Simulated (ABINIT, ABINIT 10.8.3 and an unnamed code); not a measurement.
# Ga2O3 (C2/m): one GW calculation in two programs

Aim: repeat a many-body step on Ga2O3 (C2/m) in a second program.

Main program and level: ABINIT 10.8.3 and the unnamed code; PBE and many-body steps on it, plane waves.

### 1. The starting structure

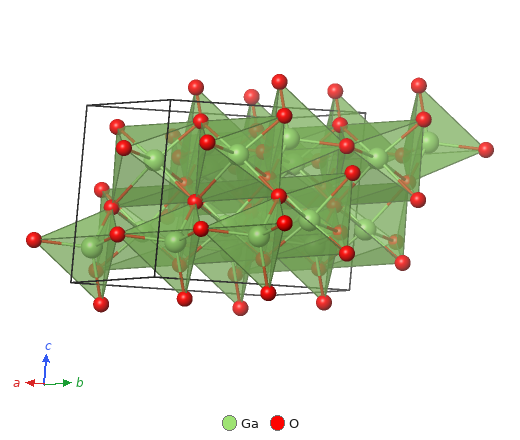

The starting structure, seen slightly off an axis (gallium green, oxygen red). 1×2×1 cells are drawn. This picture shows the conventional cell, with its axes. Some periodic images of atoms are drawn too.

Coordinates:

```cif
data_structure
_symmetry_space_group_name_H-M 'C2/m'
_symmetry_Int_Tables_number 12
_cell_length_a 12.2140
_cell_length_b 3.0371
_cell_length_c 5.7981
_cell_angle_alpha 90.000
_cell_angle_beta 103.830
_cell_angle_gamma 90.000
_cell_volume 208.85
loop_
_atom_site_label
_atom_site_type_symbol
_atom_site_symmetry_multiplicity
_atom_site_Wyckoff_symbol
_atom_site_fract_x
_atom_site_fract_y
_atom_site_fract_z
_atom_site_occupancy
Ga1 Ga 4 i 0.09050 0.00000 0.79460 1
Ga2 Ga 4 i 0.15866 0.50000 0.31402 1
O1 O 4 i 0.16450 0.00000 0.10980 1
O2 O 4 i 0.17330 0.00000 0.56320 1
O3 O 4 i 0.49590 0.00000 0.25660 1
```

The cell and positions come from the Crystallography Open Database and are kept as given unless a step says otherwise.

### 2. Empty states on the mesh, 4×4×2 mesh, 325 bands

This step: ABINIT 10.8.3; DFT, PBE, plane waves, norm-conserving pseudopotentials.

The sums over transitions need many empty states on a uniform mesh; this step solves for them.

run.abi reads:

```
acell 3*1.0 Angstrom
rprim 
  6.107000000000 -1.518550000000 0.000000000000
  6.107000000000 1.518550000000 0.000000000000
  -1.385988895900 0.000000000000 5.630008738000
ntypat 2
znucl 31 8
natom 10
typat 1 1 1 1 2 2 2 2 2 2
xred 
  0.090500000000 0.090500000000 0.794600000000
  0.909500000000 0.909500000000 0.205400000000
  0.658660000000 0.658660000000 0.314020000000
  0.341340000000 0.341340000000 0.685980000000
  0.164500000000 0.164500000000 0.109800000000
  0.835500000000 0.835500000000 0.890200000000
  0.173300000000 0.173300000000 0.563200000000
  0.826700000000 0.826700000000 0.436800000000
  0.495900000000 0.495900000000 0.256600000000
  0.504100000000 0.504100000000 0.743400000000
pp_dirpath "pseudos"
pseudos "Ga.upf, O.upf"
ecut 45
ngkpt 4 4 2
nshiftk 1
shiftk 0 0 0
kptopt 1
chksymbreak 0
iscf -2
irdden 1
istwfk *1
nband 325
nbdbuf 28
tolwfr 1e-09
nstep 60
prtvol 0
indata_prefix "in"
outdata_prefix "out"
tmpdata_prefix "tmp"
```

Launch:

```bash
OMP_NUM_THREADS=1 mpirun -n 16 abinit run.abi > log
```

Numbers of over 12 decimals in the logs are rounded to 6 here.

What it wrote:

```text
.Version 10.8.3 of ABINIT. v10.8.2 released Aug 2026.

 Symmetries : space group C2/m (# 12); Bravais mC (1-face-center monocl.)
[... echo of the input left out ...]
== DATASET  1 ==================================================================
-   mpi_nproc: 16, omp_nthreads: 1 (-1 if OMP is not activated)
-    --> not optimal distribution: autoparal keyword recommended in input file <--

--- !DatasetInfo
iteration_state: {dtset: 1, }
dimensions: {natom: 10, nkpt: 14, mband: 325, nsppol: 1, nspinor: 1, nspden: 1, mpw: 10196, }
[...]
3.62405    3.63160    3.64876    3.67827    3.68071    3.68552    3.70481    3.71121
   3.71475    3.74046    3.74829    3.75452    3.75504    3.76005    3.76758    3.78910
   3.80240    3.80835    3.81947    3.83233    3.85243
 prteigrs : prtvol=0 or 1, do not print more k-points.

== END DATASET(S) ==============================================================
================================================================================

 -outvars: echo values of variables after computation  --------
            nband         325
             nkpt          14
          spgroup          12
 [... the other variables as echoed above ...]

 Calculation completed.
```

The job ended after 6.8 min (16 MPI ranks of Arm Neoverse N1, shared host; peak memory 2.4 GiB).

This step gave:

| Property | Result |
| --- | --- |
| gap | 2.462 eV |
| k of the valence top | 0.5, 0.5, 0.5 |
| k of the conduction bottom | 0, 0, 0 |
| least direct gap | 2.480 eV |
| k points computed | 14 |
| lowest point of the top converged band, above the valence top | 91.3018 eV |

On this mesh the gap is 2.462 eV.

The density comes from a self-consistent run that is not shown.

### 3. Screening, 4×4×2 mesh, 156 bands, screening to 114.3 eV

The RPA dielectric matrix is built and inverted for each q.

This step: RPA screening on PBE, plane waves, norm-conserving pseudopotentials.

run.abi: that of step 2 with these lines changed.

```diff
@@ -28,10 +28,11 @@
 chksymbreak 0
-iscf -2
-irdden 1
 istwfk *1
-nband 325
-nbdbuf 28
-tolwfr 1e-09
-nstep 60
-prtvol 0
+occopt 1
+irdwfk 1
+optdriver 3
+nband 156
+ecuteps 4.2
+inclvkb 2
+awtr 1
+symchi 1
 indata_prefix "in"
```

What it wrote:

```text
.Version 10.8.3 of ABINIT. v10.8.2 released Aug 2026.

 Symmetries : space group C2/m (# 12); Bravais mC (1-face-center monocl.)
[... echo of the input left out ...]
== DATASET  1 ==================================================================
-   mpi_nproc: 16, omp_nthreads: 1 (-1 if OMP is not activated)

--- !DatasetInfo
iteration_state: {dtset: 1, }
dimensions: {natom: 10, nkpt: 14, mband: 156, nsppol: 1, nspinor: 1, nspden: 1, mpw: 10196, }
cutoff_energies: {ecut:  45.0, pawecutdg:  -1.0, }
electrons: {nelect:   1.20000000E+02, charge:   0.00000000E+00, occopt:   1.00000000E+00, tsmear:   1.00000000E-02, }

 SCREENING: Calculation of the susceptibility and dielectric matrices

 Based on a program developped by R.W. Godby, V. Olevano, G. Onida, and L. Reining.
 Incorporated in ABINIT by V. Olevano, G.-M. Rignanese, and M. Torrent.
.Using double precision arithmetic ; gwpc =  8

[... cell and pseudopotentials left out ...]
--------------------------------------------------------------------------------

 ==== K-mesh for the wavefunctions ====
 Number of points in the irreducible wedge :    14
[... list of points left out ...]
 Together with  4 symmetry operations and time-reversal symmetry
 yields    32 points in the full Brillouin Zone.

 ==== Q-mesh for the screening function ====
 Number of points in the irreducible wedge :    14
[... list of points left out ...]
 Together with  4 symmetry operations and time-reversal symmetry
 yields    32 points in the full Brillouin Zone.

 setmesh: FFT mesh size selected  =    45x   45x   45
          total number of points  =        91125

 vcoul_init : cutoff-mode = AUXILIARY_FUNCTION
 q-points for optical limit:   1
     1)      0.000010    0.000020    0.000030

- screening: taking advantage of time-reversal symmetry
- Maximum band index for partially occupied states nbvw = 60
- Remaining bands to be divided among processors   nbcw = 96
- Number of bands treated by each node ~6

 Number of electrons calculated from density =  120.0000; Expected =  120.0000
 average of density, n =  0.170290
 r_s =    1.1192
 omega_plasma =   39.8061 [eV]

 calculating chi0 at frequencies [eV] :
  1    0.000000E+00    0.000000E+00
  2    0.000000E+00    3.980612E+01

--------------------------------------------------------------------------------
  q-point number  1        q = ( 0.000000, 0.000000, 0.000000) [r.l.u.]
--------------------------------------------------------------------------------
[... chi0 elements left out ...]
 For q-point:  0.000010 0.000020 0.000030
  dielectric constant =   4.1141
  dielectric constant without local fields =   4.3236

  Average fulfillment of the sum rule on Im[epsilon] for q-point    1 :     29.37  [%]
[... wings left out ...]
  q-point number  2        q = ( 0.250000, 0.000000, 0.000000) [r.l.u.]
--------------------------------------------------------------------------------
[... chi0 elements left out ...]
  Average fulfillment of the sum rule on Im[epsilon] for q-point    2 :     32.23  [%]

 [... 12 further q-points ...]
```

It took 12 min on 16 MPI ranks; peak memory 26 GiB; 3.3 h of CPU time.

This step gave:

* ε∞ with local fields, on this mesh, along the program's q direction: 4.114
* the same without local fields: 4.324
* plasma frequency: 39.81 eV
* plane waves in the screening matrix: 295

Local fields lower ε∞ by 5 %. On a Γ-centred mesh this coarse the value itself is usually too large, while a short band sum pulls it down.

### 4. ABINIT, norm-conserving, Godby-Needs plasmon pole

The self-energy is evaluated for the states that the input lists, and the levels follow from it, in one-shot runs by the linearised quasiparticle equation.

This step: G0W0 on PBE, plane waves, norm-conserving pseudopotentials.

run.abi: that of step 3 with these lines changed.

```diff
@@ -31,8 +31,17 @@
 irdwfk 1
-optdriver 3
+optdriver 4
 nband 156
+gwcalctyp 0
+ecutsigx 45
+symsigma 1
+nkptgw 2
+kptgw 
+  0.5000000000 0.5000000000 0.5000000000
+  0.0000000000 0.0000000000 0.0000000000
+bdgw 
+  59 62
+  59 62
 ecuteps 4.2
-inclvkb 2
-awtr 1
-symchi 1
+irdscr 1
+ppmodel 1
 indata_prefix "in"
```

What it wrote:

```text
.Version 10.8.3 of ABINIT. v10.8.2 released Aug 2026.

 Symmetries : space group C2/m (# 12); Bravais mC (1-face-center monocl.)
[... echo of the input left out ...]
== DATASET  1 ==================================================================
-   mpi_nproc: 16, omp_nthreads: 1 (-1 if OMP is not activated)

--- !DatasetInfo
iteration_state: {dtset: 1, }
dimensions: {natom: 10, nkpt: 14, mband: 156, nsppol: 1, nspinor: 1, nspden: 1, mpw: 10196, }
cutoff_energies: {ecut:  45.0, pawecutdg:  -1.0, }
electrons: {nelect:   1.20000000E+02, charge:   0.00000000E+00, occopt:   1.00000000E+00, tsmear:   1.00000000E-02, }

 SIGMA: Calculation of the GW corrections

 Based on a program developped by R.W. Godby, V. Olevano, G. Onida, and L. Reining.
 Incorporated in ABINIT by V. Olevano, G.-M. Rignanese, and M. Torrent.
.Using double precision arithmetic ; gwpc =  8

[... cell and pseudopotentials left out ...]
--------------------------------------------------------------------------------

 ==== K-mesh for the wavefunctions ====
 Number of points in the irreducible wedge :    14
[... list of points left out ...]
 Together with  4 symmetry operations and time-reversal symmetry
 yields    32 points in the full Brillouin Zone.

 ==== Q-mesh for screening function ====
 Number of points in the irreducible wedge :    14
[... list of points left out ...]
 Together with  4 symmetry operations and time-reversal symmetry
 yields    32 points in the full Brillouin Zone.

 vcoul_init : cutoff-mode = AUXILIARY_FUNCTION
 q-points for optical limit:   1
     1)      0.000010    0.000020    0.000030
 setmesh: FFT mesh size selected  =    72x   72x   72
          total number of points  =       373248

 Number of electrons calculated from density =  120.0000; Expected =  120.0000
 average of density, n =  0.170290
 r_s =    1.1192
 omega_plasma =   39.8061 [eV]

 === KS Band Gaps ===
  >>>> For spin  1
   Minimum direct gap =   2.4801 [eV], located at k-point      :   0.0000  0.0000  0.0000
   Fundamental gap    =   2.4620 [eV], Top of valence bands at :   0.5000  0.5000  0.5000
                                       Bottom of conduction at :   0.0000  0.0000  0.0000
 SIGMA fundamental parameters:
 PLASMON POLE MODEL  1
 number of plane-waves for SigmaX                10161
 number of plane-waves for SigmaC and W            295
 number of plane-waves for wavefunctions         10161
 number of bands                                   156
 number of independent spin polarizations            1
 number of spinorial components                      1
 number of k-points in IBZ                          14
 number of q-points in IBZ                          14
 number of symmetry operations                       4
 number of k-points in BZ                           32
 number of q-points in BZ                           32
 number of frequencies for dSigma/dE                 9
 frequency step for dSigma/dE [eV]                0.25
 number of omega for Sigma on real axis              0
 max omega for Sigma on real axis  [eV]           0.00
 zcut for avoiding poles [eV]                     0.10

 EPSILON^-1 parameters (SCR file):
 dimension of the eps^-1 matrix on file            295
 dimension of the eps^-1 matrix used               295
 number of plane-waves for wavefunctions         10161
 number of bands                                   156
 number of q-points in IBZ                          14
 number of frequencies                               2
 number of real frequencies                          1
 number of imag frequencies                          1

 matrix elements of self-energy operator (all in [eV])

 Perturbative Calculation

--- !SelfEnergy_ee
iteration_state: {dtset: 1, }
kpoint     : [   0.500,    0.500,    0.500, ]
spin       : 1
KS_gap     :    5.235
QP_gap     :    7.339
Delta_QP_KS:    2.104
data: !SigmaeeData |
     Band     E0 <VxcDFT>   SigX SigC(E0)      Z dSigC/dE  Sig(E)    E-E0       E
       59   4.568 -20.571 -26.474   5.117   0.796  -0.257 -21.197  -0.625   3.943
       60   5.156 -20.427 -26.459   5.280   0.793  -0.261 -21.023  -0.596   4.559
       61  10.390 -16.867 -11.909  -3.150   0.834  -0.199 -15.360   1.507  11.898
       62  10.522 -16.255 -11.224  -3.256   0.833  -0.201 -14.777   1.478  12.000

--- !SelfEnergy_ee
iteration_state: {dtset: 1, }
kpoint     : [   0.000,    0.000,    0.000, ]
spin       : 1
KS_gap     :    2.480
QP_gap     :    4.056
Delta_QP_KS:    1.576
data: !SigmaeeData |
     Band     E0 <VxcDFT>   SigX SigC(E0)      Z dSigC/dE  Sig(E)    E-E0       E
       59   4.876 -20.620 -26.337   5.003   0.795  -0.257 -21.188  -0.568   4.308
       60   5.138 -20.974 -26.969   5.255   0.795  -0.258 -21.562  -0.588   4.549
       61   7.618 -15.106 -10.903  -3.034   0.844  -0.184 -14.119   0.988   8.605
       62  10.904 -15.896 -10.510  -3.520   0.837  -0.195 -14.336   1.560  12.465

== END DATASET(S) ==============================================================
================================================================================

 -outvars: echo values of variables after computation  --------
           etotal      0.0000000000E+00
            nband         156
             nkpt          14
          spgroup          12
 [... the other variables as echoed above ...]

 Calculation completed.
```

Wall time 23 s (16 MPI ranks); peak memory 9.8 GiB.

Numbers from this step:

| Item | Value |
| --- | --- |
| G0W0 gap on the points computed | 4.046 eV |
| starting gap on the mesh | 2.462 eV |
| k of the valence top | 0.5, 0.5, 0.5 |
| k of the conduction bottom | 0, 0, 0 |
| Z at the valence top | 0.793 |
| Z at the conduction bottom | 0.844 |
| least direct G0W0 gap on the computed points | 4.056 eV |

The gap on the mesh goes from 2.46 eV to 4.05 eV, a correction of +1.58 eV.

### 5. Screening, 4×4×2 mesh, 156 bands, screening to 114.3 eV

This step: RPA screening on PBE, plane waves, norm-conserving pseudopotentials.

run.abi: that of step 4 with these lines changed.

```diff
@@ -31,17 +31,14 @@
 irdwfk 1
-optdriver 4
+optdriver 3
 nband 156
-gwcalctyp 0
-ecutsigx 45
-symsigma 1
-nkptgw 2
-kptgw 
-  0.5000000000 0.5000000000 0.5000000000
-  0.0000000000 0.0000000000 0.0000000000
-bdgw 
-  59 62
-  59 62
 ecuteps 4.2
-irdscr 1
-ppmodel 1
+inclvkb 2
+awtr 1
+symchi 1
+gwcalctyp 2
+nfreqre 16
+freqremax 40 eV
+nfreqim 8
+spmeth 1
+nomegasf 120
 indata_prefix "in"
```

What it wrote:

```text
.Version 10.8.3 of ABINIT. v10.8.2 released Aug 2026.

 Symmetries : space group C2/m (# 12); Bravais mC (1-face-center monocl.)
[... echo of the input left out ...]
== DATASET  1 ==================================================================
-   mpi_nproc: 16, omp_nthreads: 1 (-1 if OMP is not activated)

--- !DatasetInfo
iteration_state: {dtset: 1, }
dimensions: {natom: 10, nkpt: 14, mband: 156, nsppol: 1, nspinor: 1, nspden: 1, mpw: 10196, }
cutoff_energies: {ecut:  45.0, pawecutdg:  -1.0, }
electrons: {nelect:   1.20000000E+02, charge:   0.00000000E+00, occopt:   1.00000000E+00, tsmear:   1.00000000E-02, }

 SCREENING: Calculation of the susceptibility and dielectric matrices

 Based on a program developped by R.W. Godby, V. Olevano, G. Onida, and L. Reining.
 Incorporated in ABINIT by V. Olevano, G.-M. Rignanese, and M. Torrent.
.Using double precision arithmetic ; gwpc =  8

[... cell and pseudopotentials left out ...]
--------------------------------------------------------------------------------

 ==== K-mesh for the wavefunctions ====
 Number of points in the irreducible wedge :    14
[... list of points left out ...]
 Together with  4 symmetry operations and time-reversal symmetry
 yields    32 points in the full Brillouin Zone.

 ==== Q-mesh for the screening function ====
 Number of points in the irreducible wedge :    14
[... list of points left out ...]
 Together with  4 symmetry operations and time-reversal symmetry
 yields    32 points in the full Brillouin Zone.

 setmesh: FFT mesh size selected  =    45x   45x   45
          total number of points  =        91125

 vcoul_init : cutoff-mode = AUXILIARY_FUNCTION
 q-points for optical limit:   1
     1)      0.000010    0.000020    0.000030

- screening: taking advantage of time-reversal symmetry
- Maximum band index for partially occupied states nbvw = 60
- Remaining bands to be divided among processors   nbcw = 96
- Number of bands treated by each node ~6

 Number of electrons calculated from density =  120.0000; Expected =  120.0000
 average of density, n =  0.170290
 r_s =    1.1192
 omega_plasma =   39.8061 [eV]

 calculating chi0 at frequencies [eV] :
  1    0.000000E+00    0.000000E+00
  2    2.666667E+00    0.000000E+00
  3    5.333333E+00    0.000000E+00
[...]
23    0.000000E+00    1.013793E+02
 24    0.000000E+00    1.427431E+02

--------------------------------------------------------------------------------
  q-point number  1        q = ( 0.000000, 0.000000, 0.000000) [r.l.u.]
--------------------------------------------------------------------------------
[... chi0 elements left out ...]
  [... further frequencies ...]

 No. of calculated frequencies >  15, stop printing
 For q-point:  0.000010 0.000020 0.000030
  dielectric constant =   4.1870
  dielectric constant without local fields =   4.4014

  Average fulfillment of the sum rule on Im[epsilon] for q-point    1 :     29.37  [%]
[... wings left out ...]
  q-point number  2        q = ( 0.250000, 0.000000, 0.000000) [r.l.u.]
--------------------------------------------------------------------------------
[... chi0 elements left out ...]
  [... further frequencies ...]

 No. of calculated frequencies >  15, stop printing
  Average fulfillment of the sum rule on Im[epsilon] for q-point    2 :     32.23  [%]

 [... 12 further q-points ...]
```

Run time: 16 min. Hardware: 16 MPI ranks; peak memory 28 GiB.

Numbers from this step:

```yaml
eps_infinity_with_local_fields_on_this_mesh_along_the_program_s_q_direction: 4.187
the_same_without_local_fields: 4.401
plasma_frequency: 39.81 eV
plane_waves_in_the_screening_matrix: 295
```

[end of part 1 of 3]

[Paths, hosts, dates, memory and timing lines, banners, echoed tables and standing remarks are left out of the program output.]

[Logs are printed without paths, hosts, clocks, repeated set-up lines and the standing remarks that a program may print on its own settings, such as how far it seeks lower states.]

[Runs of the session that timed out or met a known fault of the program may be left out.]

[Hosts, paths, dates, database ids (printed as entryN), source tags and the programs' standing remarks are cut or masked in the printed files.]

[G0W0 gaps are taken among the corrected bands and points alone; a level outside them can change the order at an edge.]

[Where the unnamed code stands beside ABINIT at settings called matched, ABINIT's density can come from a denser mesh and the files from another edition; pairs whose starting gaps differed by over 0.03 eV were left out, so agreement reads better than it is.]
